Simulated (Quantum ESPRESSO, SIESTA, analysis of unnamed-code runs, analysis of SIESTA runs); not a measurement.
# Levels of V_Cl in NaCl (Fm-3m), rung by rung (SIESTA and Quantum ESPRESSO), part 2 of 5

We place the charge-transition levels of V_Cl in NaCl (Fm-3m) with atom-centred orbitals, then repeat the energies at other levels of method to see what holds. Model: a cell of 54 host atoms with 1 Cl taken out.

SIESTA and Quantum ESPRESSO ; SIESTA numerical-orbital DFT, PBEsol, DZP basis, PseudoDojo 0.4.1 potentials converted to PSML; charged supercells in a uniform background, point-charge correction with alignment at far sites.

So far. Step 2 (Band edges): The gap at this level is 5.10 eV.

## 3. Relaxing each charge state

Level of this step: SIESTA numerical-orbital DFT, PBEsol, DZP basis, PseudoDojo 0.4.1 potentials converted to PSML; relaxation of all atoms of a defect supercell (SIESTA).

Each state starts from the atoms near the defect displaced at random, so that no symmetry of the ideal site is imposed. An odd electron count needs spin polarisation, and the total moment is held fixed to keep the state apart from its neighbours in spin. Basis functions without a nucleus stand at the vacant site, for electrons that may collect there. Charge 0 is shown in full.

File defect.fdf:

```
SystemName                      Na27Cl26
SystemLabel                     defect
NumberOfSpecies                 3
NumberOfAtoms                   54
%block ChemicalSpeciesLabel
  1   11 Na
  2   17 Cl
  3  -17 Cl_ghost
%endblock ChemicalSpeciesLabel
LatticeConstant                 1.0 Ang
%block LatticeVectors
     0.006468000     8.414829000     8.414829000
     8.414829000     0.006468000     8.414829000
     8.414829000     8.414829000     0.006468000
%endblock LatticeVectors
AtomicCoordinatesFormat         Fractional
%block AtomicCoordinatesAndAtomicSpecies
     0.000000000     0.000000000     0.000000000  1
     0.166666667     0.166666667     0.166666667  2
     0.000000000     0.000000000     0.333333333  1
     0.166666667     0.166666667     0.500000000  2
     0.000000000     0.000000000     0.666666667  1
     0.166666667     0.166666667     0.833333333  2
     0.000000000     0.333333333     0.000000000  1
     0.166666667     0.500000000     0.166666667  2
     0.000000000     0.333333333     0.333333333  1
     0.168661760     0.502785439     0.500071655  2
     0.000000000     0.333333333     0.666666667  1
     0.164984548     0.496956481     0.838156033  2
     0.000000000     0.666666667     0.000000000  1
     0.166666667     0.833333333     0.166666667  2
     0.000000000     0.666666667     0.333333333  1
     0.171149951     0.833849296     0.498608988  2
     0.000000000     0.666666667     0.666666667  1
     0.166666667     0.833333333     0.833333333  2
     0.333333333     0.000000000     0.000000000  1
     0.500000000     0.166666667     0.166666667  2
     0.333333333     0.000000000     0.333333333  1
     0.495397985     0.166034916     0.502439986  2
     0.333333333     0.000000000     0.666666667  1
     0.496664527     0.171267508     0.831636193  2
     0.333333333     0.333333333     0.000000000  1
     0.504988831     0.497695278     0.164442183  2
     0.333333333     0.333333333     0.333333333  1
     0.330789894     0.330980749     0.666737760  1
     0.503212537     0.499532098     0.835200545  2
     0.333333333     0.666666667     0.000000000  1
     0.499684761     0.828750916     0.168059288  2
     0.333042682     0.670905884     0.333533493  1
     0.502326864     0.836270566     0.499291429  2
     0.328695347     0.669068683     0.669454844  1
     0.500000000     0.833333333     0.833333333  2
     0.666666667     0.000000000     0.000000000  1
     0.833333333     0.166666667     0.166666667  2
     0.666666667     0.000000000     0.333333333  1
     0.832665314     0.164063673     0.498265663  2
     0.666666667     0.000000000     0.666666667  1
     0.833333333     0.166666667     0.833333333  2
     0.666666667     0.333333333     0.000000000  1
     0.834658656     0.501246794     0.161591001  2
     0.661656866     0.334226843     0.334695539  1
     0.837208129     0.498280916     0.496178148  2
     0.665848834     0.337024696     0.662320422  1
     0.833333333     0.500000000     0.833333333  2
     0.666666667     0.666666667     0.000000000  1
     0.833333333     0.833333333     0.166666667  2
     0.671288311     0.665289900     0.333555306  1
     0.833333333     0.833333333     0.500000000  2
     0.666666667     0.666666667     0.666666667  1
     0.833333333     0.833333333     0.833333333  2
     0.500000000     0.500000000     0.500000000  3
%endblock AtomicCoordinatesAndAtomicSpecies
%block kgrid.MonkhorstPack
    1   0   0  0.25
    0   1   0  0.25
    0   0   1  0.25
%endblock kgrid.MonkhorstPack
XC.Functional                   GGA
XC.Authors                      PBEsol
PAO.BasisSize                   DZP
PAO.EnergyShift                 0.005 Ry
Mesh.Cutoff                     300 Ry
Spin                            polarized
%block DM.InitSpin
    28   0.200
    34   0.200
    44   0.200
    46   0.200
    50   0.200
%endblock DM.InitSpin
Spin.Fix                        true
Spin.Total                      1.0
OccupationFunction              FD
ElectronicTemperature           0.01 eV
MaxSCFIterations                150
SCF.MustConverge                true
SCF.Mixer.Method                Pulay
SCF.Mixer.Weight                0.1
SCF.Mixer.History               10
SCF.DM.Tolerance                3.0e-4
SCF.H.Tolerance                 3.0e-3 eV
WriteForces                     true
Charge.Mulliken                 end
SaveRho                         true
SaveElectrostaticPotential      true
Charge.Hirshfeld                end
Charge.Voronoi                  end
MD.TypeOfRun                    Broyden
MD.Steps                        90
MD.MaxForceTol                  0.04 eV/Ang
MD.MaxDispl                     0.15 Ang
WriteCoorStep                   true
AtomCoorFormatOut               Fractional
%block Geometry.Constraints
  atom [54]
%endblock Geometry.Constraints
```

On the command line:

```
> OMP_NUM_THREADS=1 siesta defect.fdf > defect.out
```

What it wrote:

```text
Version         : 5.4.2

                           ***********************
                           *  WELCOME TO SIESTA  *
                           ***********************

[...]
reinit: Reading from file defect.fdf

reinit: -----------------------------------------------------------------------
reinit: System Name: Na27Cl26
reinit: -----------------------------------------------------------------------
reinit: System Label: defect
reinit: -----------------------------------------------------------------------

[...]
initatom: Reading input for the pseudopotentials and atomic orbitals ----------
Species number:   1 Atomic number:   11 Label: Na
Species number:   2 Atomic number:   17 Label: Cl
Species number:   3 Atomic number:  -17 Label: Cl_ghost (floating PAOs)

[... pseudopotential checks and orbital generation ...]

prinput: Basis input

PAO.BasisType split

%block ChemicalSpeciesLabel
    1   11 Na                      # Species index, atomic number, species label
    2   17 Cl                      # Species index, atomic number, species label
    3  -17 Cl_ghost                # Species index, atomic number, species label
%endblock ChemicalSpeciesLabel

%block PAO.Basis                 # Define Basis set
# WARNING: This information might be incomplete!
Na                    4                    # Species label, number of l-shells
 n=2   0   1                         # n, l, Nzeta
   2.788
   1.000
 n=3   0   2                         # n, l, Nzeta
   9.697      7.095
   1.000      1.000
 n=2   1   1                         # n, l, Nzeta
   3.254
   1.000
 n=3   1   1                         # n, l, Nzeta
   9.697
   1.000
Cl                    2                    # Species label, number of l-shells
 n=3   0   2                         # n, l, Nzeta
   4.413      2.893
   1.000      1.000
 n=3   1   2 P   1                   # n, l, Nzeta, Polarization, NzetaPol
   5.490      3.619
   1.000      1.000
Cl_ghost              2                    # Species label, number of l-shells
 n=3   0   2                         # n, l, Nzeta
   4.413      2.893
   1.000      1.000
 n=3   1   2 P   1                   # n, l, Nzeta, Polarization, NzetaPol
   5.490      3.619
   1.000      1.000
%endblock PAO.Basis

prinput: ----------------------------------------------------------------------

coor:   Atomic-coordinates input format  =     Fractional

[...]
siesta: System type = bulk

initatomlists: Number of atoms, orbitals, and projectors:     54   594   684

[... echo of the settings ...]

siesta: k-grid: Number of k-points = 1
siesta: k-points from Monkhorst-Pack grid
siesta: k-cutoff (effective) =     5.946 Ang
siesta: k-point supercell and displacements
siesta: k-grid:     1     0     0      0.250
siesta: k-grid:     0     1     0      0.250
siesta: k-grid:     0     0     1      0.250

diag: Algorithm                                     = D&C
diag: Absolute tolerance                            =  0.100E-15
diag: Orthogonalization factor                      =  0.100E-05

superc: Internal auxiliary supercell:     3 x     3 x     3  =      27
superc: Number of atoms, orbitals, and projectors:   1458  16038  18468

siesta: Constraint (1): pos
  [ 54 ]

                     ====================================
                        Begin Broyden opt. move =      0
                     ====================================

[...]
superc: Internal auxiliary supercell:     3 x     3 x     3  =      27
superc: Number of atoms, orbitals, and projectors:   1458  16038  18468

outcell: Unit cell vectors (Ang):
        0.006468    8.414829    8.414829
        8.414829    0.006468    8.414829
        8.414829    8.414829    0.006468

outcell: Cell vector modules (Ang)   :   11.900367   11.900367   11.900367
outcell: Cell angles (23,13,12) (deg):     59.9491     59.9491     59.9491
outcell: Cell volume (Ang**3)        :   1190.3231
[...]
Initializing Density Matrix...

[...]
DM filled with atomic data (user-defined):

InitMesh: MESH = 108 x 108 x 108 = 1259712
InitMesh: Mesh cutoff (required, used) =   300.000   341.182 Ry

[...]
iscf     Eharris(eV)        E_KS(eV)     FreeEng(eV)     dDmax     Ef_up Ef_dn(eV) dHmax(eV)
   scf:    1   -45197.124292   -45176.992521   -45176.992521  0.285854 -3.091610 -4.020268  2.943082
[...]
scf:    2   -45178.422799   -45177.726150   -45177.726150  0.007814 -2.720760 -3.637912  2.461588
[...]
scf:    3   -45179.882999   -45179.125533   -45179.125533  0.033045 -2.560353 -4.439799  1.508154
[...]
scf:    4   -45179.215986   -45179.174980   -45179.174980  0.007302 -3.700903 -3.558846  0.766014
[...]
scf:    5   -45179.199748   -45179.191710   -45179.191710  0.006953 -2.677202 -3.442251  0.139704
[...]
scf:    6   -45179.197486   -45179.196336   -45179.196336  0.001752 -2.702115 -3.469941  0.095120
[...]
scf:    7   -45179.196368   -45179.196352   -45179.196352  0.000086 -2.701823 -3.469005  0.085486
[...]
scf:    8   -45179.196570   -45179.196489   -45179.196489  0.000644 -2.692847 -3.457080  0.016398
[...]
scf:    9   -45179.196513   -45179.196502   -45179.196502  0.000292 -2.690767 -3.455242  0.010382
[...]
scf:   10   -45179.196503   -45179.196502   -45179.196502  0.000027 -2.691073 -3.456644  0.004325
[...]
DM extrapolation coefficients:
1   1.00000
New DM after history re-use:

[...]
iscf     Eharris(eV)        E_KS(eV)     FreeEng(eV)     dDmax     Ef_up Ef_dn(eV) dHmax(eV)
   scf:    1   -45179.309703   -45179.258558   -45179.258558  0.001426 -3.671384 -3.478853  0.027643
[...]
scf:    2   -45179.257528   -45179.258321   -45179.258321  0.000778 -3.666452 -3.471618  0.042235
[...]
scf:    3   -45179.258810   -45179.258674   -45179.258674  0.000481 -3.666729 -3.473367  0.003184
[...]
scf:    4   -45179.258676   -45179.258675   -45179.258675  0.000051 -3.666757 -3.473604  0.001096
     spin moment: {S} , |S| = {        0.0        0.0    1.00000 }     1.00000

SCF Convergence by DM+H criterion
[...]
SCF cycle converged after 4 iterations

[...]
siesta: E_KS(eV) =           -45179.2587

siesta: Atomic forces (eV/Ang):
     1   -0.006478   -0.000044   -0.001695
     2    0.005289   -0.005814    0.001476
     3    0.002620    0.001520   -0.001940
     4   -0.003286    0.004259    0.000263
     5   -0.001265   -0.002182    0.002610
     6    0.000237    0.003008    0.016603
     7    0.002161   -0.000021    0.001234
     8   -0.001959   -0.001945   -0.003805
     9    0.003819   -0.000067   -0.001976
    10   -0.006780   -0.000005   -0.016589
[...]
50   -0.001047    0.008788    0.001313
    51    0.002556   -0.004860   -0.001021
    52    0.000908   -0.004951   -0.002806
    53   -0.001903    0.003946   -0.005549
    54    0.000007   -0.000007    0.000037
   Tot    0.022244   -0.009514   -0.040566
   Max    0.016603
   Res    0.004981    sqrt( Sum f_i^2 / 3N )
   Max    0.016603    constrained

Stress tensor Voigt[x,y,z,yz,xz,xy] (kbar):       -2.56       -2.56       -2.57        0.29        0.29        0.29
[...]
outcoor: Relaxed atomic coordinates (fractional):
   -0.00007776    0.00005890    0.00003337   1       1  Na
    0.16696807    0.16627695    0.16668867   2       2  Cl
    0.00006376   -0.00003789    0.33325196   1       3  Na
    0.16652290    0.16687891    0.49998189   2       4  Cl
   -0.00002852    0.00002038    0.66672492   1       5  Na
    0.16604103    0.16636410    0.83370953   2       6  Cl
    0.00000799    0.33321942    0.00000809   1       7  Na
    0.16690616    0.50008158    0.16663113   2       8  Cl
    0.00011448    0.33326242    0.33322401   1       9  Na
    0.16734632    0.50060712    0.49976096   2      10  Cl
    0.00006065    0.33329718    0.66669303   1      11  Na
    0.16676778    0.49995404    0.83342257   2      12  Cl
   -0.00004631    0.66670625    0.00003790   1      13  Na
    0.16681375    0.83338577    0.16661990   2      14  Cl
    0.00006523    0.66676769    0.33319609   1      15  Na
    0.16733426    0.83325168    0.50029392   2      16  Cl
    0.00001716    0.66678388    0.66666547   1      17  Na
    0.16642204    0.83343406    0.83368528   2      18  Cl
    0.33329576    0.00001875   -0.00002557   1      19  Na
    0.50011472    0.16659352    0.16653618   2      20  Cl
[...]
0.66689864    0.33312031    0.33311797   1      44  Na
    0.83400523    0.49975284    0.49939869   2      45  Cl
    0.66691083    0.33310150    0.66683558   1      46  Na
    0.83375339    0.49993090    0.83274636   2      47  Cl
    0.66672732    0.66665867   -0.00009623   1      48  Na
    0.83356135    0.83357088    0.16636515   2      49  Cl
    0.66683864    0.66684559    0.33309454   1      50  Na
    0.83357906    0.83318263    0.49994588   2      51  Cl
    0.66683823    0.66664721    0.66664406   1      52  Na
    0.83328245    0.83367630    0.83311126   2      53  Cl
    0.50000000    0.50000000    0.50000000   3      54  Cl_ghost

[...]
siesta: Final energy (eV):
siesta:  Band Struct. =  -10204.965651
siesta:       Kinetic =   24323.624540
siesta:       Hartree =   15191.149219
[...]
siesta:         Exch. =   -7559.009562
siesta:         Corr. =    -567.264039
[...]
siesta:   Exch.-corr. =   -8126.273601
siesta:  Ion-electron =  -55625.122315
siesta:       Ion-ion =  -20942.636518
[...]
siesta:         Total =  -45179.258675
siesta:      Fermi_up =      -3.666757
siesta:      Fermi_dn =      -3.473604

siesta: Stress tensor (static) (eV/Ang**3):
siesta:    -0.001598    0.000182    0.000184
siesta:     0.000182   -0.001596    0.000183
siesta:     0.000184    0.000183   -0.001602

siesta: Cell volume =       1190.323111 Ang**3

siesta: Pressure (static):
siesta:                Solid            Molecule  Units
siesta:           0.00001741          0.00001817  Ry/Bohr**3
siesta:           0.00159856          0.00166866  eV/Ang**3
siesta:           2.56117672          2.67349316  kBar

[...]
mulliken: Qtot =      213.000

[...]
mulliken: Qtot =      212.000

Mulliken Atomic Populations:
Atom #   charge [q] valence [e]      Sz [e]  Species
     1     0.310777    8.689223   -0.001999  Na
     2    -0.307432    7.307432   -0.000300  Cl
     3     0.296222    8.703778    0.017079  Na
     4    -0.307609    7.307609    0.000018  Cl
     5     0.296103    8.703897    0.017068  Na
     6    -0.308641    7.308641    0.000177  Cl
     7     0.296325    8.703675    0.017020  Na
     8    -0.307670    7.307670    0.000017  Cl
     9     0.324431    8.675569   -0.026057  Na
    10    -0.302933    7.302933    0.004203  Cl
    11     0.298951    8.701049    0.013833  Na
    12    -0.300803    7.300803    0.001878  Cl
    13     0.296155    8.703845    0.017011  Na
    14    -0.308468    7.308468    0.000180  Cl
    15     0.298834    8.701166    0.013888  Na
    16    -0.300727    7.300727    0.001904  Cl
    17     0.324277    8.675723   -0.025934  Na
    18    -0.308400    7.308400    0.000179  Cl
    19     0.296286    8.703714    0.017094  Na
    20    -0.307712    7.307712    0.000016  Cl
[...]
44     0.246424    8.753576    0.160479  Na
    45    -0.302858    7.302858    0.004147  Cl
    46     0.246445    8.753555    0.160695  Na
    47    -0.307699    7.307699    0.000017  Cl
    48     0.324544    8.675456   -0.025998  Na
    49    -0.308479    7.308479    0.000179  Cl
    50     0.246512    8.753488    0.160733  Na
    51    -0.307662    7.307662    0.000019  Cl
    52     0.321530    8.678470   -0.023483  Na
    53    -0.307400    7.307400   -0.000301  Cl
    54     6.983788    0.016212    0.020603  Cl_ghost
 Total     7.000000                1.000000

[...]
Job completed
```

The steps and moves of this run count from the displaced start.

Relaxation path:

```tsv
step	energy less that of the first step (eV)	largest force (eV/Å)
0	0.0000	0.1641
1	-0.0063	0.1524
2	-0.0390	0.1035
3	-0.0534	0.0760
4	-0.0560	0.0706
5	-0.0599	0.0484
6	-0.0600	0.0494
7	-0.0622	0.0197
```

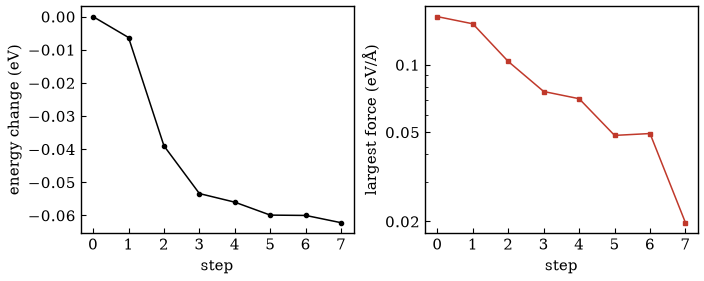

Energy and largest force along the relaxation.

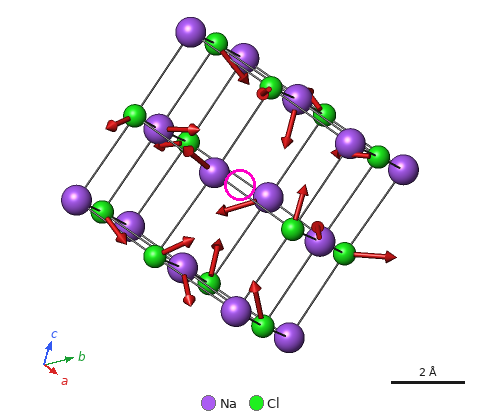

Displacements in the relaxation near the centre, exaggerated; the longest in the cell stands for 0.05 Å. A ring marks the centre wherever it is empty.

The atoms that moved most (Å):

```tsv
atom	dx	dy	dz	length
Na46	0.005	0.046	-0.023	0.052
Na44	-0.023	0.030	0.035	0.052
Cl12	-0.015	-0.025	0.041	0.050
Cl26	0.039	-0.021	-0.023	0.050
Na32	-0.038	-0.002	-0.032	0.049
Cl33	-0.022	-0.009	-0.043	0.049
Cl31	0.025	-0.004	0.043	0.049
Cl43	0.031	0.030	-0.024	0.049
```

Neighbours of the ideal centre at the end:

```tsv
atom	distance (Å)
Na32	2.806
Na34	2.806
Na50	2.807
Na46	2.807
Na44	2.807
Na28	2.808
Cl24	3.954
Cl10	3.957
Cl39	3.959
Cl16	3.959
Cl31	3.960
Cl43	3.963
Cl12	3.964
Cl33	3.965
Cl26	3.965
Cl29	3.965
```

Energies on the run's own zero. States near gap, by row:

```tsv
spin	k	band	energy (eV)	filled by count
up	0	209	-8.073	1
up	0	210	-8.073	1
up	0	211	-7.958	1
up	0	212	-7.957	1
up	0	213	-3.947	1
up	0	214	-2.302	0
up	0	215	-1.456	0
up	0	216	-1.235	0
up	0	217	-1.233	0
down	0	208	-8.117	1
down	0	209	-8.07	1
down	0	210	-8.07	1
down	0	211	-7.955	1
down	0	212	-7.955	1
down	0	213	-3.137	0
down	0	214	-2.068	0
down	0	215	-1.316	0
down	0	216	-1.001	0
```

The states that were run, at one point at (¼, ¼, ¼), on 1 MPI rank of Arm Neoverse V1, shared host:

```tsv
charge	moment (μB)	outcome	structures computed	largest displacement of a host atom from its site (Å)	lowest empty less highest filled level (eV)
+1	0	converged	8	0.20	4.77
0	1	converged	8	0.01	0.81
−1	0	converged	14	0.16	1.29
```

Against the host's sites the lattice moves most at charge +1 (0.20 Å); the smallest move among the states is 0.01 Å.

## 4. Corrections and levels

A charged cell interacts with its images and the background. The point-charge term, screened by the static dielectric constant, takes that out, and the potential far from the defect is aligned with the host's. Chemical potentials: Cl (Cl2 molecule) and Na (bcc), run alike.

By state, in eV; the first energy still holds the atoms taken out or put in:

```tsv
charge	moment (μB)	energy over the host, electrons at the valence top	point-charge term	potential shift at far sites	its spread	correction
−1	0	453.812	0.334	0.060	0.012	0.274
0	1	449.227	0.000	-	-	0.000
+1	0	444.978	0.334	0.017	0.017	0.351
```

Potentials at atomic sites for charge −1, some of the atoms; distances and the model charge refer to the site on which the defect was built:

```tsv
atom	distance from that site (Å)	potential less the host's (eV)	point-charge model (eV)
Na46	2.641	0.293	0.290
Na28	2.651	0.287	0.286
Cl10	4.016	0.020	0.014
Cl29	4.020	0.025	0.013
Na21	4.849	-0.058	-0.060
Na52	4.855	-0.064	-0.060
Cl49	5.601	-0.006	-0.112
Na19	6.268	-0.032	-0.106
Na30	6.272	-0.044	-0.106
Cl53	6.865	-0.059	-0.113
Cl20	6.868	-0.068	-0.113
```

Over the charge states the far sites scatter by a standard deviation of up to 0.02 eV about the model once its mean shift is taken off, which is the uncertainty of the alignment.

Limit set by the element alone; other compounds of these elements are not counted. Chemical potentials from the elements' reference states: Cl 0.00 eV, Na -4.13 eV. Formation energies (Cl-rich), with the Fermi level at the valence top and at the conduction bottom (gap 5.10 eV):

```tsv
charge	at valence top (eV)	at conduction bottom (eV)	correction included (eV)
+1	0.88	5.98	0.35
0	4.78	4.78	0.00
−1	9.64	4.54	0.27
```

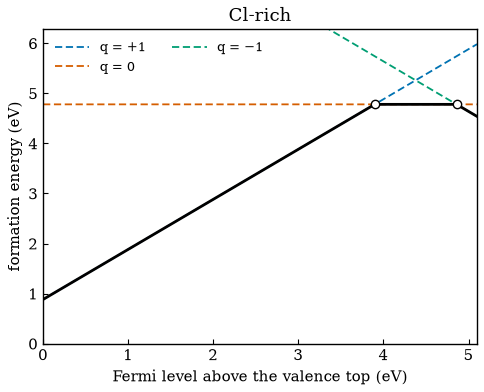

Formation energy against Fermi level; the thick line follows the lowest charge state and circles mark the transition levels.

Limit set by the element alone; other compounds of these elements are not counted. Chemical potentials from the elements' reference states: Na 0.00 eV, Cl -4.13 eV. Formation energies (Na-rich), with the Fermi level at the valence top and at the conduction bottom (gap 5.10 eV):

```tsv
charge	at valence top (eV)	at conduction bottom (eV)	correction included (eV)
+1	-3.24	1.86	0.35
0	0.65	0.65	0.00
−1	5.51	0.41	0.27
```

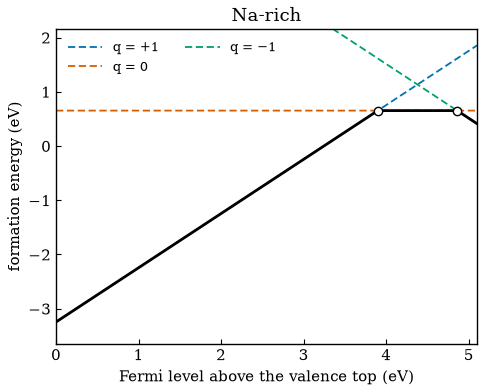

Formation energy against Fermi level; the thick line follows the lowest charge state and circles mark the transition levels.

So at this level: (+1/0) at 3.90 eV (4.25 without the correction) and (0/−1) at 4.86 eV (4.59 without the correction), in a gap of 5.10 eV.

(Continued in part 3 of 5.)

[Logs are printed without paths, hosts, clocks, repeated set-up lines and the standing remarks that a program may print on its own settings, such as how far it seeks lower states.]

[Hosts, paths, dates, database ids (printed as entryN), source tags and the programs' standing remarks are cut or masked in the printed files.]

[For some hosts the program warned that the k-mesh of the response run may be too coarse for force constants and the static dielectric constant; such warnings are not shown here.]

[Charge tables in the logs are Mulliken or Hirshfeld populations, whose sizes and signs can differ; where basis functions stand at a vacancy, SIESTA counts their charge against the missing atom's valence.]

[In relaxation paths of CP2K, step 0 can be the structure after the first move, since the trajectory file begins there, and the last row can be the final structure solved once more.]

[This study's Quantum ESPRESSO runs used version 7.5.]
